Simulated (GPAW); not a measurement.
TlCl (Pm-3m): how ε∞ follows the gap

The empty bands of TlCl (Pm-3m) are shifted up rigidly by Δ, and ε∞ is computed for each shift.

Cell: a, b, c = 3.834, 3.834, 3.834 Å (primitive vectors), 2 atoms.

Method: GPAW 26.7.0, PBE, RPA, k-mesh 9×9×9, local fields up to 50 eV, Lorentzian half width 0.15 eV.

Launch of the response step: `OMP_NUM_THREADS=1 python df.py`. The series took 95 s in all, its band step included, on 1 thread of Arm Neoverse V1, with other jobs on the host.

| Δ (eV) | ε∞ |
| --- | --- |
| 0.00 | 4.989 |
| 0.40 | ? |
| 0.80 | 4.507 |
| 1.20 | 4.313 |
| 1.60 | 4.143 |
| 2.00 | 3.991 |

With one effective transition at E₀ and fixed dipole strength, ε∞ − 1 = A/(E₀ + Δ), so 1/(ε∞ − 1) is linear in Δ.

Working, on the rows shown:

| x = Δ (eV) | y = 1/(ε∞ − 1) |
| --- | --- |
| 0 | 0.250689 |
| 0.8 | 0.285144 |
| 1.2 | 0.301841 |
| 1.6 | 0.318167 |
| 2 | 0.334336 |

Means: x̄ = 1.12, ȳ = 0.29804. Σ(x − x̄)(y − ȳ) = 0.09907, Σ(x − x̄)² = 2.368. Slope = 0.09907 / 2.368 = 0.04184; intercept = ȳ − slope · x̄ = 0.25118. Turned back into ε∞, the line misses the rows shown by at most 0.0078.

Predict the last column of the withheld row from the fit.

At x = 0.4 the line gives y = 0.26791, that is 4.733. The run gave 4.730, so the interpolation is off by 0.0025, 0.3 % of the range in the table.

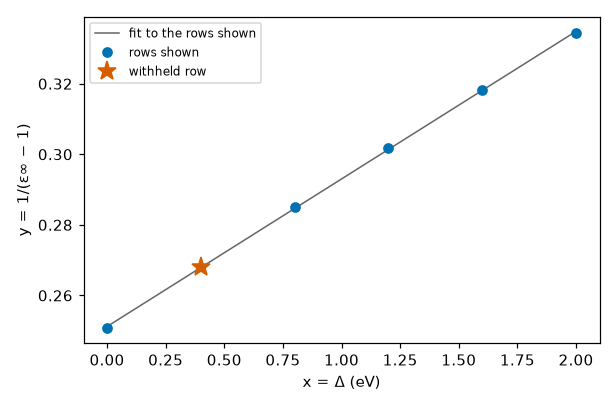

Refitted with all rows, the slope is 0.0418 and the intercept 0.25125. These give E₀ = intercept/slope = 6.0 eV, far above the least direct gap of 2.32 eV: most of the screening comes from transitions well over the edge. Over the first step ε∞ falls by 13 % per eV. The cell comes from an older database entry, whose edges can be off by a per cent or so. Excitons are left out. The values come from a sum over the points of one k-mesh and carry its error, which grows as the direct gap shrinks. Spin-orbit coupling is left out.
